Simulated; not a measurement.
# AlGaAs2: other elements on the same sites, part 3 of 4

What happens to the structure of AlGaAs2 under Al → B, Ga → Tl? Each swap replaces an element on all its sites; cell and atoms are relaxed again.

DFT PBE, scalar-relativistic, plane waves, PAW. Earlier steps stand in the parts before.

### Step 5. Relaxing cell and atoms (TlBAs2)

File input.yaml:

```yaml
crystal:
  lattice:
    - [1.6730334905, 0.9659263361, 8.7062464724]
    - [-1.6730334905, 0.9659263361, 8.7062464724]
    - [0.0, -1.9318526722, 8.7062464724]
  atoms:
    - { symbol: B, position: [1.0021106596, 1.0021106596, 1.0021106596] }
    - { symbol: Tl, position: [0.5244233035, 0.5244233035, 0.5244233035] }
    - { symbol: As, position: [0.0812570099, 0.0812570099, 0.0812570099] }
    - { symbol: As, position: [0.6422100269, 0.6422100269, 0.6422100269] }
basis:
  ecutwfc: 420
kpoints:
  mp_grid: { grid: [12, 12, 12] }
hamiltonian:
  xc: pbe
scf:
  occupations: { method: gaussian, width: 0.1 }
output:
  forces: true
  stress: true
  eigenvalues: true
relax:
  adjacent_minimum: "off"
  f_tol: 0.01
  max_steps: 60
  cell: { stress_tol: 0.1 }
```

Started as:

```
dft run input.yaml --threads 1 --pin off --max-ram 2560MiB --backend cpu --events-out ev --progress --plain --runs-dir out
```

The log of the run:

```text
Warning: RAYON_NUM_THREADS=1 ignored (pool sized by the plan → 1); use --threads N
basis.fft_grid_basis auto: the FFT boxes are laid along the combinations [[1, 0, -1], [0, 1, -1], [0, 0, 1]] of the cell's own vectors, 3.346, 3.346 and 8.918 Å long. The dense box has 24×24×60 points. Along the cell's own vectors, as sized, it would have 60×60×60, 6.25 times as many. Of the 6 symmetry operations that the crystal satisfies within crystal.symmetry.tolerance (time reversal apart; of a slab, those that keep its plane) the dense box along the cell's own vectors carries 6, and the one as laid loses 4 of those. basis.fft_grid_basis: typed keeps the cell's own vectors: state it where this run's energies or levels are differenced outside the engine with another run's, or held beside a run that keeps those vectors.
Engine: dft, aarch64-unknown-linux-gnu
Pseudopotentials: kind: paw
Pseudopotential: B, paw, valence charge 3, recommended cutoff 420 eV (normal), B.paw
Pseudopotential: Tl, paw, valence charge 13, recommended cutoff 420 eV (normal), Tl.paw
Pseudopotential: As, paw, valence charge 15, recommended cutoff 420 eV (normal), As.paw
Functional definition: PBE
  parameter kappa = 0.804
  parameter beta = 0.06672455060314922
  exchange = pbe_x(kappa = kappa, mu = beta*pi^2/3)
  correlation = pbe_c(beta = beta)
Crystal: 4 atoms, lattice volume = 84.417 Å³
Basis set: ecut = 420 eV, 1667 PW (Γ), FFT grids on a1−a3, a2−a3, a3, exchange–correlation on 48×48×120 points (8 copies of the dense FFT grid, shifted against one another)
Bands: 28, of which v1, the nominal top of the filled ones, is band 23 counted from 1 (22 counted from 0)
Symmetry: 6 space group operations
Space group: R3m (ITA 160), of the structure as read, at distance tolerance 4.4e-5 Å
k-points: 189 of 1728 (time reversal used)
Non-local potential: B, projectors of the file, l = 0: 2, l = 1: 2, l = 2: 1
Non-local potential: Tl, projectors of the file, l = 0: 2, l = 1: 2, l = 2: 2, l = 3: 1
Non-local potential: As, projectors of the file, l = 0: 2, l = 1: 2, l = 2: 3, l = 3: 1
PAW form: soft (Blöchl's): semilocal exchange-correlation on the pseudo side does not see the compensation charge
PAW one-centre angular grid: B, 110 points (default); XC on 64 Gauss nodes
PAW one-centre angular grid: Tl, 590 points (default); XC on 64 Gauss nodes
PAW one-centre angular grid: As, 590 points (default); XC on 64 Gauss nodes
Initial density: superposition of atomic densities (neutral atoms: chi_scale 0, normalization atom), corrected by the library's trained network
Initial wavefunctions: pseudopotential atomic-orbital guess
Functional: x = pbe(κ = 0.804, μ = 0.2195149727645171), c = pbe(β = 0.06672455060314922)
SCF iter   1: F=—  HF=-21311.431589 eV  |F-HF|=—  |Δ(HF+E_count)|=         —  Δρ=5.07e-3  dr2=1.15e-1  ethr=1.77e-3  ⟨swp⟩=5.6  Hψ=22906  notcnv=0
preconditioner: auto → Kerker (q_TF=auto, 2.466 Å⁻¹)  [metal: Δε(μ)=0.044 eV  Ē_g=11.028 eV  σ=0.100 eV  W_gap=0.24  n_scr=24 (ndim 8)  ℏωp=20.6 eV  f_vac=0.001  D(μ)=1.46/eV (n_scr^D=4)]
SCF iter   2: F=—  HF=-21311.418698 eV  |F-HF|=—  |Δ(HF+E_count)|=   1.29e-2  Δρ=2.81e-3  dr2=4.21e-2  ethr=2.50e-4  ⟨swp⟩=1.0  Hψ=6804  notcnv=0
SCF iter   3: F=—  HF=-21311.412389 eV  |F-HF|=—  |Δ(HF+E_count)|=   6.31e-3  Δρ=7.87e-4  dr2=2.19e-3  ethr=9.15e-5  ⟨swp⟩=2.0  Hψ=5606  notcnv=0
SCF iter   4: F=—  HF=-21311.412148 eV  |F-HF|=—  |Δ(HF+E_count)|=   2.41e-4  Δρ=4.17e-4  dr2=2.79e-4  ethr=4.75e-6  ⟨swp⟩=2.0  Hψ=9389  notcnv=0
SCF iter   5: F=—  HF=-21311.412071 eV  |F-HF|=—  |Δ(HF+E_count)|=   7.73e-5  Δρ=1.77e-4  dr2=9.06e-5  ethr=6.07e-7  ⟨swp⟩=2.0  Hψ=9427  notcnv=0
SCF iter   6: F=—  HF=-21311.412064 eV  |F-HF|=—  |Δ(HF+E_count)|=   6.85e-6  Δρ=5.40e-5  dr2=1.30e-5  ethr=1.97e-7  ⟨swp⟩=1.8  Hψ=5408  notcnv=0  defer=14
SCF iter   7: F=—  HF=-21311.412064 eV  |F-HF|=—  |Δ(HF+E_count)|=   1.30e-7  Δρ=2.27e-5  dr2=1.97e-6  ethr=2.82e-8  ⟨swp⟩=3.0  Hψ=9536  notcnv=0  defer=14
SCF iter   8: F=—  HF=-21311.412064 eV  |F-HF|=—  |Δ(HF+E_count)|=   8.12e-8  Δρ=1.20e-5  dr2=3.01e-7  ethr=4.29e-9  ⟨swp⟩=2.0  Hψ=9370  notcnv=0  defer=14
SCF iter   9: F=-21311.412064 eV  HF=-21311.412064 eV  |F-HF|=2.56e-8  |Δ(HF+E_count)|=   7.74e-8  Δρ=4.09e-6  dr2=2.84e-8  ethr=2.17e-10  ⟨swp⟩=7.5  Hψ=22619  notcnv=0
SCF 1 converged in 9 iterations: F = -21311.412064 eV  dr2 = 2.84e-8
relax step   1: F+E_penalty+E_count = -21311.41206425 eV  Δ(F+E_penalty+E_count) = +0.000e0 eV  max|allowed force component| = 1.209e-1 eV/Å  Δτ_max = 0.0000 Å  P = -0.397 GPa  Ω = 84.417 Å³  (9 SCF iters, dr2 threshold 1.00e-7 eV, accepted)
Crystal: 4 atoms, lattice volume = 83.894 Å³
Basis set: ecut = 420 eV, 1655 PW (Γ), FFT grids on a1−a3, a2−a3, a3, exchange–correlation on 48×48×120 points (8 copies of the dense FFT grid, shifted against one another)
Initial density: handed on by an earlier stage of this run
Initial wavefunctions: those handed on with the density
iter 1 solved again at ethr=1.68e-5 eV; its pass at ethr=3.10e-3 eV (dr2=7.73e-3 eV) is discarded
SCF iter   1: F=—  HF=-21311.417372 eV  |F-HF|=—  |Δ(HF+E_count)|=         —  Δρ=1.39e-3  dr2=7.93e-3  ethr=1.68e-5  ⟨swp⟩=2.2  Hψ=25245  notcnv=0
preconditioner: auto → Kerker (q_TF=auto, 2.468 Å⁻¹)  [metal: Δε(μ)=0.019 eV  Ē_g=11.046 eV  σ=0.100 eV  W_gap=0.11  n_scr=24 (ndim 8)  ℏωp=20.7 eV  f_vac=0.001  D(μ)=1.60/eV (n_scr^D=4)]
SCF iter   2: F=—  HF=-21311.416660 eV  |F-HF|=—  |Δ(HF+E_count)|=   7.12e-4  Δρ=7.22e-4  dr2=2.89e-3  ethr=1.68e-5  ⟨swp⟩=1.0  Hψ=5292  notcnv=0
SCF iter   3: F=—  HF=-21311.416295 eV  |F-HF|=—  |Δ(HF+E_count)|=   3.65e-4  Δρ=2.04e-4  dr2=2.78e-4  ethr=6.29e-6  ⟨swp⟩=1.2  Hψ=5327  notcnv=0
SCF iter   4: F=—  HF=-21311.416252 eV  |F-HF|=—  |Δ(HF+E_count)|=   4.30e-5  Δρ=1.25e-4  dr2=4.25e-5  ethr=6.05e-7  ⟨swp⟩=2.0  Hψ=8934  notcnv=0
SCF iter   5: F=—  HF=-21311.416241 eV  |F-HF|=—  |Δ(HF+E_count)|=   1.09e-5  Δρ=6.03e-5  dr2=9.98e-6  ethr=9.24e-8  ⟨swp⟩=2.0  Hψ=9536  notcnv=0
SCF iter   6: F=—  HF=-21311.416241 eV  |F-HF|=—  |Δ(HF+E_count)|=   4.55e-7  Δρ=2.17e-5  dr2=1.22e-6  ethr=2.17e-8  ⟨swp⟩=1.9  Hψ=5812  notcnv=0
SCF iter   7: F=-21311.416241 eV  HF=-21311.416241 eV  |F-HF|=1.88e-8  |Δ(HF+E_count)|=   1.48e-7  Δρ=8.03e-6  dr2=1.25e-7  ethr=8.70e-10  ⟨swp⟩=5.2  Hψ=21485  notcnv=0
SCF 2 converged in 7 iterations: F = -21311.416241 eV  dr2 = 1.25e-7
relax step   2: F+E_penalty+E_count = -21311.41624105 eV  Δ(F+E_penalty+E_count) = -4.177e-3 eV  max|allowed force component| = 1.201e-1 eV/Å  Δτ_max = 0.0214 Å  P = -0.004 GPa  Ω = 83.894 Å³  energy of the carried Pulay correction = +1.809e-4 eV  (7 SCF iters, dr2 threshold 4.00e-7 eV, accepted)
Crystal: 4 atoms, lattice volume = 84.240 Å³
iter 1 solved again at ethr=2.09e-5 eV; its pass at ethr=3.10e-3 eV (dr2=9.62e-3 eV) is discarded
SCF iter   1: F=—  HF=-21311.420254 eV  |F-HF|=—  |Δ(HF+E_count)|=         —  Δρ=2.10e-3  dr2=9.95e-3  ethr=2.09e-5  ⟨swp⟩=2.0  Hψ=25118  notcnv=0
preconditioner: auto → Kerker (q_TF=auto, 2.467 Å⁻¹)  [metal: Δε(μ)=0.014 eV  Ē_g=11.053 eV  σ=0.100 eV  W_gap=0.08  n_scr=24 (ndim 8)  ℏωp=20.6 eV  f_vac=0.000  D(μ)=1.66/eV (n_scr^D=4)]
SCF iter   2: F=—  HF=-21311.419260 eV  |F-HF|=—  |Δ(HF+E_count)|=   9.94e-4  Δρ=1.13e-3  dr2=3.96e-3  ethr=2.09e-5  ⟨swp⟩=1.0  Hψ=5292  notcnv=0
SCF iter   3: F=—  HF=-21311.418737 eV  |F-HF|=—  |Δ(HF+E_count)|=   5.23e-4  Δρ=2.60e-4  dr2=4.10e-4  ethr=8.61e-6  ⟨swp⟩=2.4  Hψ=9574  notcnv=0
SCF iter   4: F=—  HF=-21311.418681 eV  |F-HF|=—  |Δ(HF+E_count)|=   5.53e-5  Δρ=1.62e-4  dr2=8.25e-5  ethr=8.91e-7  ⟨swp⟩=2.0  Hψ=8146  notcnv=0
SCF iter   5: F=—  HF=-21311.418656 eV  |F-HF|=—  |Δ(HF+E_count)|=   2.50e-5  Δρ=8.28e-5  dr2=1.70e-5  ethr=1.79e-7  ⟨swp⟩=2.0  Hψ=9033  notcnv=0
SCF iter   6: F=—  HF=-21311.418658 eV  |F-HF|=—  |Δ(HF+E_count)|=   1.55e-6  Δρ=2.54e-5  dr2=1.36e-6  ethr=3.69e-8  ⟨swp⟩=2.5  Hψ=8357  notcnv=0
SCF iter   7: F=-21311.418658 eV  HF=-21311.418658 eV  |F-HF|=6.09e-8  |Δ(HF+E_count)|=   1.72e-7  Δρ=8.78e-6  dr2=1.78e-7  ethr=8.70e-10  ⟨swp⟩=5.2  Hψ=23295  notcnv=0
SCF 3 converged in 7 iterations: F = -21311.418658 eV  dr2 = 1.78e-7
relax step   3: F+E_penalty+E_count = -21311.41865811 eV  Δ(F+E_penalty+E_count) = -2.417e-3 eV  max|allowed force component| = 1.941e-2 eV/Å  Δτ_max = 0.0402 Å  P = +0.124 GPa  Ω = 84.240 Å³  energy of the carried Pulay correction = +6.103e-5 eV  (7 SCF iters, dr2 threshold 4.00e-7 eV, accepted)
Crystal: 4 atoms, lattice volume = 84.490 Å³
iter 1 solved again at ethr=4.32e-7 eV; its pass at ethr=3.10e-3 eV (dr2=1.99e-4 eV) is discarded
SCF iter   1: F=—  HF=-21311.418795 eV  |F-HF|=—  |Δ(HF+E_count)|=         —  Δρ=3.35e-4  dr2=1.70e-4  ethr=4.32e-7  ⟨swp⟩=2.1  Hψ=26617  notcnv=0
preconditioner: auto → Kerker (q_TF=auto, 2.465 Å⁻¹)  [metal: Δε(μ)=0.002 eV  Ē_g=11.041 eV  σ=0.100 eV  W_gap=0.01  n_scr=24 (ndim 8)  ℏωp=20.6 eV  f_vac=0.000  D(μ)=1.72/eV (n_scr^D=4)]
SCF iter   2: F=—  HF=-21311.418779 eV  |F-HF|=—  |Δ(HF+E_count)|=   1.59e-5  Δρ=1.95e-4  dr2=8.01e-5  ethr=3.69e-7  ⟨swp⟩=1.0  Hψ=5292  notcnv=0
SCF iter   3: F=—  HF=-21311.418771 eV  |F-HF|=—  |Δ(HF+E_count)|=   8.56e-6  Δρ=4.78e-5  dr2=1.29e-5  ethr=1.74e-7  ⟨swp⟩=2.3  Hψ=9617  notcnv=0
SCF iter   4: F=—  HF=-21311.418769 eV  |F-HF|=—  |Δ(HF+E_count)|=   2.04e-6  Δρ=3.33e-5  dr2=5.07e-6  ethr=2.80e-8  ⟨swp⟩=2.0  Hψ=7724  notcnv=0
SCF iter   5: F=—  HF=-21311.418768 eV  |F-HF|=—  |Δ(HF+E_count)|=   5.77e-7  Δρ=1.13e-5  dr2=5.58e-7  ethr=1.10e-8  ⟨swp⟩=2.0  Hψ=5822  notcnv=0
SCF iter   6: F=-21311.418768 eV  HF=-21311.418768 eV  |F-HF|=1.46e-8  |Δ(HF+E_count)|=   4.14e-8  Δρ=4.11e-6  dr2=2.78e-8  ethr=4.63e-10  ⟨swp⟩=5.3  Hψ=22574  notcnv=0
SCF 4 converged in 6 iterations: F = -21311.418768 eV  dr2 = 2.78e-8
relax step   4: F+E_penalty+E_count = -21311.41876791 eV  Δ(F+E_penalty+E_count) = -1.098e-4 eV  max|allowed force component| = 1.593e-2 eV/Å  Δτ_max = 0.0049 Å  P = +0.028 GPa  Ω = 84.490 Å³  energy of the carried Pulay correction = -2.494e-5 eV  (6 SCF iters, dr2 threshold 2.13e-7 eV, accepted)
Crystal: 4 atoms, lattice volume = 84.512 Å³
iter 1 solved again at ethr=1.41e-7 eV; its pass at ethr=3.10e-3 eV (dr2=6.49e-5 eV) is discarded
SCF iter   1: F=—  HF=-21311.418807 eV  |F-HF|=—  |Δ(HF+E_count)|=         —  Δρ=1.74e-4  dr2=7.07e-5  ethr=1.41e-7  ⟨swp⟩=2.1  Hψ=24156  notcnv=0
preconditioner: auto → Kerker (q_TF=auto, 2.465 Å⁻¹)  [metal: Δε(μ)=0.003 eV  Ē_g=11.041 eV  σ=0.100 eV  W_gap=0.02  n_scr=24 (ndim 8)  ℏωp=20.6 eV  f_vac=0.000  D(μ)=1.71/eV (n_scr^D=4)]
SCF iter   2: F=—  HF=-21311.418801 eV  |F-HF|=—  |Δ(HF+E_count)|=   6.27e-6  Δρ=9.11e-5  dr2=2.64e-5  ethr=1.41e-7  ⟨swp⟩=1.0  Hψ=5292  notcnv=0
SCF iter   3: F=—  HF=-21311.418798 eV  |F-HF|=—  |Δ(HF+E_count)|=   2.95e-6  Δρ=2.37e-5  dr2=3.96e-6  ethr=5.75e-8  ⟨swp⟩=2.2  Hψ=9557  notcnv=0
SCF iter   4: F=—  HF=-21311.418797 eV  |F-HF|=—  |Δ(HF+E_count)|=   1.01e-6  Δρ=1.39e-5  dr2=8.06e-7  ethr=8.60e-9  ⟨swp⟩=2.0  Hψ=9160  notcnv=0
SCF iter   5: F=—  HF=-21311.418797 eV  |F-HF|=—  |Δ(HF+E_count)|=   1.48e-7  Δρ=7.81e-6  dr2=1.75e-7  ethr=1.75e-9  ⟨swp⟩=2.6  Hψ=9052  notcnv=0
SCF iter   6: F=-21311.418797 eV  HF=-21311.418797 eV  |F-HF|=1.82e-9  |Δ(HF+E_count)|=   8.20e-9  Δρ=2.53e-6  dr2=1.04e-8  ethr=3.45e-11  ⟨swp⟩=3.3  Hψ=20577  notcnv=0
SCF 5 converged in 6 iterations: F = -21311.418797 eV  dr2 = 1.04e-8
relax step   5: F+E_penalty+E_count = -21311.41879704 eV  Δ(F+E_penalty+E_count) = -2.913e-5 eV  max|allowed force component| = 5.013e-3 eV/Å  Δτ_max = 0.0037 Å  P = -0.009 GPa  Ω = 84.512 Å³  energy of the carried Pulay correction = -3.248e-5 eV  (6 SCF iters, dr2 threshold 1.59e-8 eV, accepted)
Basis set: ecut = 420 eV, 1667 PW (Γ), FFT grids on a1−a3, a2−a3, a3, exchange–correlation on 48×48×128 points (8 copies of the dense FFT grid, shifted against one another)
Initial wavefunctions: pseudopotential atomic-orbital guess (no wavefunctions were taken with the density)
iter 1 solved again at ethr=3.04e-8 eV; its pass at ethr=3.10e-3 eV (dr2=1.40e-5 eV) is discarded
SCF iter   1: F=—  HF=-21311.418864 eV  |F-HF|=—  |Δ(HF+E_count)|=         —  Δρ=2.17e-5  dr2=5.47e-8  ethr=3.04e-8  ⟨swp⟩=3.0  Hψ=35830  notcnv=0
preconditioner: auto → Kerker (q_TF=auto, 2.465 Å⁻¹)  [metal: Δε(μ)=0.003 eV  Ē_g=11.041 eV  σ=0.100 eV  W_gap=0.01  n_scr=24 (ndim 8)  ℏωp=20.6 eV  f_vac=0.000  D(μ)=1.71/eV (n_scr^D=4)]
SCF iter   2: F=—  HF=-21311.418867 eV  |F-HF|=—  |Δ(HF+E_count)|=   2.96e-6  Δρ=1.17e-5  dr2=2.00e-8  ethr=1.19e-10  ⟨swp⟩=2.0  Hψ=9524  notcnv=0
SCF iter   3: F=—  HF=-21311.418868 eV  |F-HF|=—  |Δ(HF+E_count)|=   2.21e-7  Δρ=7.76e-7  dr2=2.12e-9  ethr=4.35e-11  ⟨swp⟩=2.0  Hψ=7695  notcnv=0
SCF iter   4: F=—  HF=-21311.418868 eV  |F-HF|=—  |Δ(HF+E_count)|=  5.82e-11  Δρ=5.63e-7  dr2=1.25e-9  ethr=4.60e-12  ⟨swp⟩=2.9  Hψ=10073  notcnv=0
SCF iter   5: F=-21311.418868 eV  HF=-21311.418868 eV  |F-HF|=9.82e-11  |Δ(HF+E_count)|=  2.18e-10  Δρ=1.90e-7  dr2=1.48e-10  ethr=1.00e-12  ⟨swp⟩=3.3  Hψ=21296  notcnv=0
SCF 6 converged in 5 iterations: F = -21311.418868 eV  dr2 = 1.48e-10
relax step   6: F+E_penalty+E_count = -21311.41886754 eV  Δ(F+E_penalty+E_count) = -7.050e-5 eV  max|allowed force component| = 5.193e-3 eV/Å  Δτ_max = 0.0000 Å  P = -0.008 GPa  Ω = 84.512 Å³  stress off target by 1.24e-2 GPa  SCF on the basis re-selected at this cell (its energy is not comparable with the rows above)  (5 SCF iters)
basis re-selected at this cell: Δ(F+E_penalty+E_count) = -7.050e-5 eV, ΔP = +0.001 GPa vs the last step (what re-selecting the basis moved, of the pressure what is left beyond the Pulay correction that the steps carried, after the strain that the cell walked since its last selection, with what the two solves' SCF thresholds leave and, on support functions, any second-order correction that the steps lacked; it is no measure of the basis error at this ecutwfc). The dense FFT grid was sized anew with the basis: this SCF ran on 24×24×64 points, the steps before it on 24×24×60, so part of this shift can come from that change (see relax.cell in the input reference). This SCF's stress stands 1.24e-2 GPa from its target on what of the cell is left free (relax.cell.stress_tol is 1.00e-1 GPa) and its largest allowed force component is 5.19e-3 eV/Å (relax.f_tol is 1.00e-2 eV/Å): within both
SCF converged after 5 iterations
Free energy (F): -21311.418868 eV
Harris-Foulkes:  -21311.418868 eV  (|F-HF|=9.82e-11)
Internal energy: -21311.410294 eV  (E = F + TS)
E sigma→0 (E₀):  -21311.414581 eV
Entropy (-TS):   -0.008573 eV (-2.143 meV/atom)
Fermi energy:    9.089898 eV
--- Per-component energies (eV) ---
  E_band       = -491.376994
  E_kinetic    = 585.370913
  E_local      = -4742.525428  (includes V_loc(G=0)·N_el)
  E_nonlocal   = -1011.739547
  E_hartree    = 2413.009345
  E_xc         = -419.731062
  E_vxc        = -336.709451  (∫ρ·V_xc dr)
  E_paw        = -13913.391777  (= ΣΔE_a)
  E_vpaw       = 188.207793  (= ΣTr[D̂ρ^β])
  E_aug_tail   = 0.000045  (compensation charges beyond the density's cutoff)
  E_ewald      = -4222.402784
  E_smearing   = -0.008573  (= −TS)
  E_closure    = -0.000000  (closes the sum)
  Σ components = -21311.418868   (vs F -21311.418868, Δ=0.00e0)
--- Forces (eV/Å), atoms counted from 1 ---
  atom   1  B      0.00000000     0.00000000     0.00242919
  atom   2  Tl     0.00000000     0.00000000    -0.00052278
  atom   3  As    -0.00000000    -0.00000000    -0.00519145
  atom   4  As    -0.00000000    -0.00000000     0.00329318
  max |Σ_I F_I| component: 8.14e-6 eV/Å
--- Stress (GPa, compression-positive) ---
       -0.005599      -0.000000      -0.000000
       -0.000000      -0.005599      -0.000000
       -0.000000      -0.000000      -0.012354
  P = ⅓ Tr σ = -0.0079 GPa (-0.079 kbar)
--- Band table (eV; the first three rows and the last of 189) ---
  k-point 0: bands = ["-26.7685", "-26.7685", "-26.6549", "-26.6549", "-26.6386", "-26.0846", "-26.0846", "-26.0844", "-26.0660", "-26.0660", "-4.8822", "-2.5927", "-2.4553", "-2.4335", "-2.4335", "-2.0165", "-2.0165", "0.4834", "4.7170", "6.7721", "8.7292", "8.7292", "12.2579", "12.2579", "13.1430", "13.5056", "14.4690", "14.4690"]
  k-point 1: bands = ["-26.7686", "-26.7678", "-26.6552", "-26.6550", "-26.6382", "-26.0850", "-26.0840", "-26.0837", "-26.0662", "-26.0657", "-4.7786", "-2.5573", "-2.4431", "-2.3964", "-2.3761", "-2.0320", "-2.0220", "0.6054", "4.7823", "6.8730", "8.0185", "8.4990", "11.5127", "12.1443", "13.1552", "13.7312", "14.6556", "14.7716"]
  k-point 2: bands = ["-26.7686", "-26.7659", "-26.6559", "-26.6552", "-26.6372", "-26.0857", "-26.0827", "-26.0819", "-26.0667", "-26.0647", "-4.4713", "-2.5428", "-2.3934", "-2.2933", "-2.2222", "-2.0369", "-1.9951", "0.9832", "4.9461", "6.4685", "7.2591", "7.9780", "10.0887", "11.8031", "12.7632", "13.5820", "15.4765", "15.5396"]
  k-point 188: bands = ["-26.7685", "-26.7685", "-26.6549", "-26.6549", "-26.6386", "-26.0846", "-26.0846", "-26.0845", "-26.0660", "-26.0660", "-4.8628", "-2.7285", "-2.4335", "-2.4335", "-2.4293", "-2.0165", "-2.0165", "0.9805", "3.3949", "8.7310", "8.7310", "9.2117", "10.5100", "12.2418", "12.2418", "13.4967", "14.4875", "14.4875"]
--- Relaxed structure (5 steps of the walk, 5 accepted, 1 SCFs on fresh bases) ---
  F+E_penalty+E_count = -21311.41886754 eV   max|allowed force component| = 5.193e-3 eV/Å   (the final SCF, on the basis selected at the relaxed cell)
  cell:  # Å, volume = 84.5116 Å³
    - [1.6630287176599705, 0.9601500778110631, 8.821165398572704]
    - [-1.6630287176599705, 0.9601500778110631, 8.821165398572704]
    - [2.7536461774076477e-18, -1.9203001556221262, 8.821165398572704]
  atoms:
    - { symbol: B, position: [1.0019597665054358, 1.0019597665054358, 1.0019597665054358] }
    - { symbol: Tl, position: [0.5269325154825354, 0.5269325154825354, 0.5269325154825354] }
    - { symbol: As, position: [0.079476448639166, 0.079476448639166, 0.079476448639166] }
    - { symbol: As, position: [0.6416322692728632, 0.6416322692728632, 0.6416322692728632] }
```

Wall time 4.1 min (1 thread of Arm Neoverse V1, shared host); peak memory 0.61 GiB.

The steps of the relaxation:

| step | energy from step 1 (eV/cell) | largest force component (eV/Å) | pressure (GPa) | volume (Å³) |
| --- | --- | --- | --- | --- |
| 1 | 0.0000 | 0.1209 | -0.40 | 84.42 |
| 2 | -0.0042 | 0.1201 | 0.00 | 83.89 |
| 3 | -0.0066 | 0.0194 | 0.12 | 84.24 |
| 4 | -0.0067 | 0.0159 | 0.03 | 84.49 |
| 5 | -0.0067 | 0.0050 | -0.01 | 84.51 |
| 6 | -0.0068 | 0.0052 | -0.01 | 84.51 |

Step 1 is the start. Step 6 repeats the geometry before it on a plane-wave basis chosen anew for that cell, so its energy need not be comparable with the rows above.

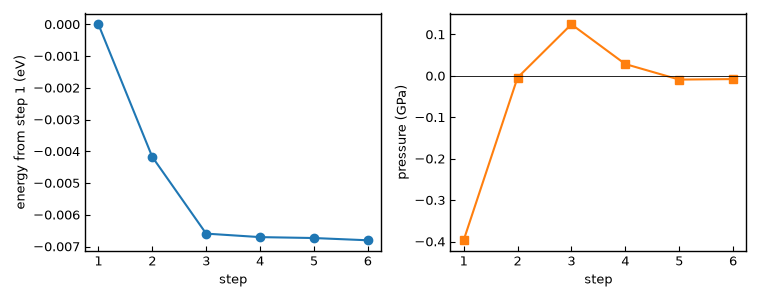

Energy and pressure along the relaxation.

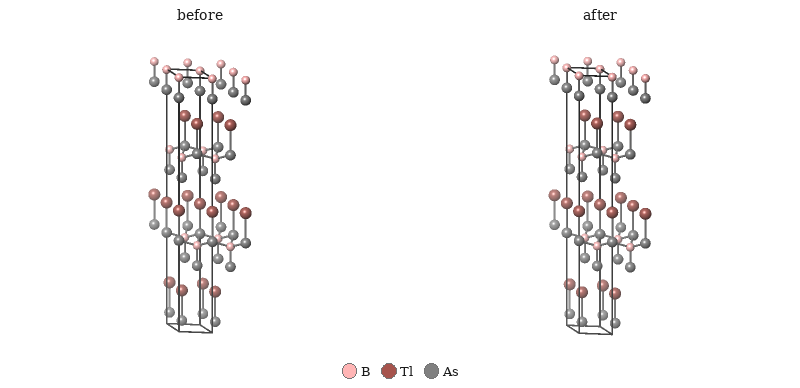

The structure before (left) and after (right) the relaxation, drawn at the same scale.

Lengths and angles in the start's conventional setting:

|  | before | after | change |
| --- | --- | --- | --- |
| a (Å) | 3.346 | 3.326 | -0.6 % |
| b (Å) | 3.346 | 3.326 | -0.6 % |
| c (Å) | 26.119 | 26.463 | +1.3 % |
| volume (Å³/atom) | 21.10 | 21.13 | +0.1 % |
| shortest distance (Å) | 2.053 | 2.049 | -0.2 % |
| space group (0.01 Å) | R3m | R3m | same |

Forces and stress were held to the start's 6 operations: a distortion of lower symmetry was not tested.

(Part 3 of 4 ends here.)
